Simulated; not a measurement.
## MoTe₂: a changed input and its effect

System: MoTe₂ (P-3m1, 3 atoms in the cell).
Method of run A: DFT PBE, scalar-relativistic, plane waves, PAW, no spin polarisation.

The structure was made by a generator, so it may or may not be a known phase. Text and figures count atoms from 1; the logs count them from 0 in places.

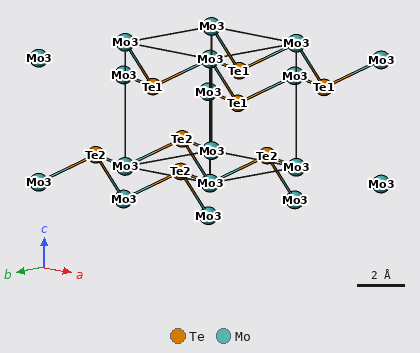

**Figure 1.** The input geometry (ball-and-stick view of the cell of the calculation, repeated 2 × 2 × 1, seen at an oblique angle; atoms are numbered from 1 in the order of the input). An atom can appear more than once, as a periodic image.

**Input, run A**
```yaml
crystal:
  lattice:
    - [4.27985622, 0.0, 0.0]
    - [-2.13992811, 3.70646421, 0.0]
    - [0.0, 0.0, 5.69018703]
  atoms:
    - { symbol: Te, position: [0.66666667, 0.33333333, 0.77589977] }
    - { symbol: Te, position: [0.33333333, 0.66666667, 0.22410023] }
    - { symbol: Mo, position: [0.0, 0.0, 0.0] }
basis:
  ecutwfc: 420
kpoints:
  mp_grid: { grid: [6, 6, 4] }
hamiltonian:
  xc: pbe
scf:
  occupations: { method: gaussian, width: 0.1 }
  lower_state_search: "off"
output:
  forces: true
  stress: true
  eigenvalues: true
```

Command:
```bash
dft run input.yaml --threads 1 --pin off --max-ram 2560MiB --backend cpu --events-out ev --progress --plain --runs-dir out
```

Hardware: 1 thread of AMD EPYC (Zen 3), 189 GiB of memory available, shared host.

**Output, shortened to warnings, some set-up lines, iterations and results (run A)**
```
Basis set: ecut = 420 eV, 1741 PW (Γ), exchange–correlation on 60×60×80 points (8 copies of the dense FFT grid, shifted against one another)
Symmetry: 12 space group operations
k-points: 24 of 144
Initial density: superposition of atomic densities (neutral atoms: chi_scale 0, normalization atom), corrected by the library's trained network
[...]
SCF iter   1: F=—  HF=-18914.867527 eV  |F-HF|=—  |Δ(HF+E_count)|=         —  Δρ=7.47e-3  dr2=2.20e-2  ethr=1.77e-3  ⟨swp⟩=6.1  Hψ=2861  notcnv=0
SCF iter   2: F=—  HF=-18914.869907 eV  |F-HF|=—  |Δ(HF+E_count)|=   2.38e-3  Δρ=1.29e-3  dr2=1.81e-3  ethr=4.78e-5  ⟨swp⟩=2.1  Hψ=1143  notcnv=0  defer=1
SCF iter   3: F=—  HF=-18914.870389 eV  |F-HF|=—  |Δ(HF+E_count)|=   4.82e-4  Δρ=1.57e-3  dr2=2.26e-3  ethr=3.94e-6  ⟨swp⟩=2.0  Hψ=1207  notcnv=0  defer=1
SCF iter   4: F=—  HF=-18914.869872 eV  |F-HF|=—  |Δ(HF+E_count)|=   5.17e-4  Δρ=2.12e-4  dr2=3.91e-5  ethr=3.94e-6  ⟨swp⟩=2.0  Hψ=1182  notcnv=0  defer=1
SCF iter   5: F=—  HF=-18914.869858 eV  |F-HF|=—  |Δ(HF+E_count)|=   1.39e-5  Δρ=1.09e-4  dr2=6.73e-6  ethr=8.50e-8  ⟨swp⟩=2.0  Hψ=1117  notcnv=0  defer=1
SCF iter   6: F=—  HF=-18914.869856 eV  |F-HF|=—  |Δ(HF+E_count)|=   1.88e-6  Δρ=1.64e-5  dr2=2.80e-7  ethr=1.46e-8  ⟨swp⟩=2.0  Hψ=1178  notcnv=0  defer=1
SCF iter   7: F=-18914.869856 eV  HF=-18914.869856 eV  |F-HF|=1.75e-8  |Δ(HF+E_count)|=   4.88e-9  Δρ=4.41e-6  dr2=1.56e-8  ethr=2.17e-10  ⟨swp⟩=7.0  Hψ=2797  notcnv=0
SCF 1 converged in 7 iterations: F = -18914.869856 eV  dr2 = 1.56e-8
SCF converged after 7 iterations
Free energy (F): -18914.869856 eV
Harris-Foulkes:  -18914.869856 eV  (|F-HF|=1.75e-8)
Internal energy: -18914.843254 eV  (E = F + TS)
E sigma→0 (E₀):  -18914.856555 eV
Entropy (-TS):   -0.026602 eV (-8.867 meV/atom)
Fermi energy:    9.580693 eV
--- Per-component energies (eV) ---
  E_band       = -701.917543
  E_kinetic    = 799.540917
  E_local      = -4160.769458  (includes V_loc(G=0)·N_el)
  E_nonlocal   = -475.158682
  E_hartree    = 2237.094716
  E_xc         = -429.320789
  E_vxc        = -433.662643  (∫ρ·V_xc dr)
  E_paw        = -12527.478550  (= ΣΔE_a)
  E_vpaw       = -906.059718  (= ΣTr[D̂ρ^β])
  E_aug_tail   = -0.000337  (compensation charges beyond the density's cutoff)
  E_ewald      = -4358.751071
  E_smearing   = -0.026602  (= −TS)
  E_closure    = 0.000000  (closes the sum)
  Σ components = -18914.869856   (vs F -18914.869856, Δ=0.00e0)
--- Forces (eV/Å), atoms counted from 1 ---
  atom   1  Te     0.00000000     0.00000000    -0.35855469
  atom   2  Te     0.00000000     0.00000000     0.35855469
  atom   3  Mo     0.00000000     0.00000000     0.00000000
  max |Σ_I F_I| component: 5.55e-17 eV/Å
--- Stress (GPa, compression-positive) ---
       -3.996151       0.000000       0.000000
        0.000000      -3.996151       0.000000
        0.000000      -0.000000       1.745136
  P = ⅓ Tr σ = -2.0824 GPa (-20.824 kbar)
```

The input of run B differs as follows (lines with − go, lines with + come):
```diff
-    - { symbol: Mo, position: [0.0, 0.0, 0.0] }
+    - { symbol: Mo, position: [0.0, 0.0, 0.0], spin: 1.0 }
+  populations: true
+magnetization:
+  spin_polarized: true
```

Predict how the results change.

With the same functional and potentials, run B lies 111.9 meV per atom lower. The pressure goes from −2.08 to 1.06 GPa. The largest force goes from 0.359 to 0.924 eV/Å. With spin allowed, the absolute moment of the cell comes to 2.68 μB. Exchange favours parallel spins in the open shell, so the polarised state lies below the unpolarised one. The SCF takes 14 iterations against 7. On the same kind of shared host run B took about 2.9 times as long. The two runs start from different initial densities, which also moves the count.

**Output, shortened to warnings, some set-up lines, iterations and results (run B)**
```
Basis set: ecut = 420 eV, 1741 PW (Γ), exchange–correlation on 60×60×80 points (8 copies of the dense FFT grid, shifted against one another)
Symmetry: 12 space group operations
k-points: 24 of 144
Initial density: superposition of atomic densities (chi_scale 0.1, normalization cell)
[...]
SCF iter   1: F=—  HF=-18915.510660 eV  |F-HF|=—  |Δ(HF+E_count)|=         —  Δρ=2.69e-2 (↑2.69e-2 ↓2.69e-2)  dr2=3.70e0  dr2_m=9.86e-2  M=1.488 μB ∫|m|=1.509 μB  β_m=1.00  …
SCF iter   2: F=—  HF=-18915.181920 eV  |F-HF|=—  |Δ(HF+E_count)|=   3.29e-1  Δρ=1.87e-2 (↑9.85e-3 ↓1.87e-2)  dr2=6.90e-1  dr2_m=5.85e-2  M=1.876 μB ∫|m|=1.971 μB  β_m=1.00  …
SCF iter   3: F=—  HF=-18915.165289 eV  |F-HF|=—  |Δ(HF+E_count)|=   1.66e-2  Δρ=9.96e-3 (↑9.96e-3 ↓7.55e-3)  dr2=2.43e-1  dr2_m=3.43e-2  M=2.148 μB ∫|m|=2.308 μB  β_m=1.00  …
SCF iter   4: F=—  HF=-18915.248067 eV  |F-HF|=—  |Δ(HF+E_count)|=   8.28e-2  Δρ=9.17e-3 (↑8.42e-3 ↓9.17e-3)  dr2=5.73e-1  dr2_m=1.45e-3  M=2.119 μB ∫|m|=2.403 μB  β_m=1.00  …
SCF iter   5: F=—  HF=-18915.191321 eV  |F-HF|=—  |Δ(HF+E_count)|=   5.67e-2  Δρ=6.24e-3 (↑6.24e-3 ↓2.26e-3)  dr2=4.95e-2  dr2_m=1.34e-2  M=2.327 μB ∫|m|=2.583 μB  β_m=1.00  …
[... 5 lines ...]
SCF iter  11: F=—  HF=-18915.205413 eV  |F-HF|=—  |Δ(HF+E_count)|=   1.48e-5  Δρ=3.84e-5 (↑3.06e-5 ↓3.84e-5)  dr2=1.18e-5  dr2_m=1.11e-7  M=2.373 μB ∫|m|=2.676 μB  β_m=0.91  …
SCF iter  12: F=—  HF=-18915.205419 eV  |F-HF|=—  |Δ(HF+E_count)|=   5.52e-6  Δρ=1.68e-5 (↑1.48e-5 ↓1.68e-5)  dr2=2.03e-6  dr2_m=9.41e-8  M=2.373 μB ∫|m|=2.677 μB  β_m=0.95  …
SCF iter  13: F=—  HF=-18915.205420 eV  |F-HF|=—  |Δ(HF+E_count)|=   1.09e-6  Δρ=5.21e-6 (↑3.73e-6 ↓5.21e-6)  dr2=1.20e-7  dr2_m=7.14e-9  M=2.373 μB ∫|m|=2.677 μB  β_m=0.98  …
SCF iter  14: F=-18915.205420 eV  HF=-18915.205420 eV  |F-HF|=7.37e-9  |Δ(HF+E_count)|=   6.36e-8  Δρ=1.51e-6 (↑1.31e-6 ↓1.51e-6)  dr2=9.75e-9  dr2_m=3.92e-10  M=2.372 μB …
SCF 1 converged in 14 iterations: F = -18915.205420 eV  dr2 = 9.75e-9
SCF converged after 14 iterations
Magnetization: 2.3725 μB (24.1862 up, 21.8138 down)
Absolute magnetization: 2.6829 μB (∫|ρ↑−ρ↓|, with the PAW one-centre terms)
Spin contamination: 0.1270 ħ² per cell (⟨S²⟩ above its minimum at these occupations)
Per-site moments (μB) at R_I (Å): [(-0.049486859311433214, 1.14700127714345), (-0.04948685931143306, 1.14700127714345), (1.9376837982055783, 1.14700127714345)]
Free energy (F): -18915.205420 eV
Harris-Foulkes:  -18915.205420 eV  (|F-HF|=7.37e-9)
Internal energy: -18915.190166 eV  (E = F + TS)
E sigma→0 (E₀):  -18915.197793 eV
Entropy (-TS):   -0.015254 eV (-5.085 meV/atom)
Fermi energy:    9.518650 eV
--- Per-component energies (eV) ---
  E_band       = -700.408216
  E_kinetic    = 801.603619
  E_local      = -4164.348107  (includes V_loc(G=0)·N_el)
  E_nonlocal   = -474.578107
  E_hartree    = 2239.395814
  E_xc         = -430.615542
  E_vxc        = -435.312733  (∫ρ·V_xc dr)
  E_paw        = -12527.896435  (= ΣΔE_a)
  E_vpaw       = -906.567303  (= ΣTr[D̂ρ^β])
  E_aug_tail   = -0.000337  (compensation charges beyond the density's cutoff)
  E_ewald      = -4358.751071
  E_smearing   = -0.015254  (= −TS)
  E_closure    = 0.000000  (closes the sum)
  Σ components = -18915.205420   (vs F -18915.205420, Δ=0.00e0)
--- Forces (eV/Å), atoms counted from 1 ---
  atom   1  Te     0.00000000     0.00000000    -0.92438580
  atom   2  Te     0.00000000     0.00000000     0.92438580
  atom   3  Mo     0.00000000     0.00000000     0.00000000
  max |Σ_I F_I| component: 2.22e-16 eV/Å
--- Stress (GPa, compression-positive) ---
       -0.356536       0.000000       0.000000
       -0.000000      -0.356536       0.000000
        0.000000       0.000000       3.890325
  P = ⅓ Tr σ = 1.0591 GPa (10.591 kbar)
--- Löwdin populations: 3 sites ---
  site symbol       q [e]    m [muB]
     0     Te     16.0209    -0.0885
     1     Te     16.0209    -0.0885
     2     Mo     13.7936     2.5076
  spilling = 0.003578 (of n_electrons = 46.000000)
```

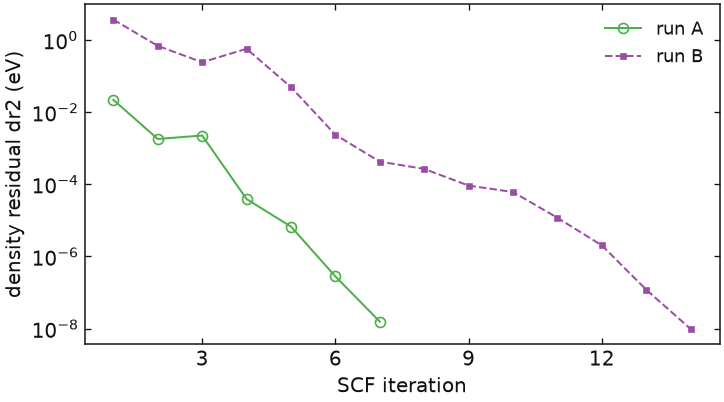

**Figure 2.** Convergence of the two runs: density residual dr2 against the SCF iteration. Run A takes 7 iterations in all, and run B takes 14.

**The two runs side by side**

```csv
quantity,run A,run B
outcome,converged,converged
free energy per atom (eV),−6304.9566,−6305.0685
"energy per atom, smearing taken to zero (eV)",−6304.9522,−6305.0659
gap on the mesh (eV),0.00,0.00
pressure (GPa),−2.08,1.06
largest force (eV/Å),0.359,0.924
SCF iterations,7,14
irreducible k-points,24,24
plane waves at Γ,1741,1741
net moment of the cell (μB),–,2.37
absolute moment of the cell (μB),–,2.68
wall time (shared host),8 s,23 s
```
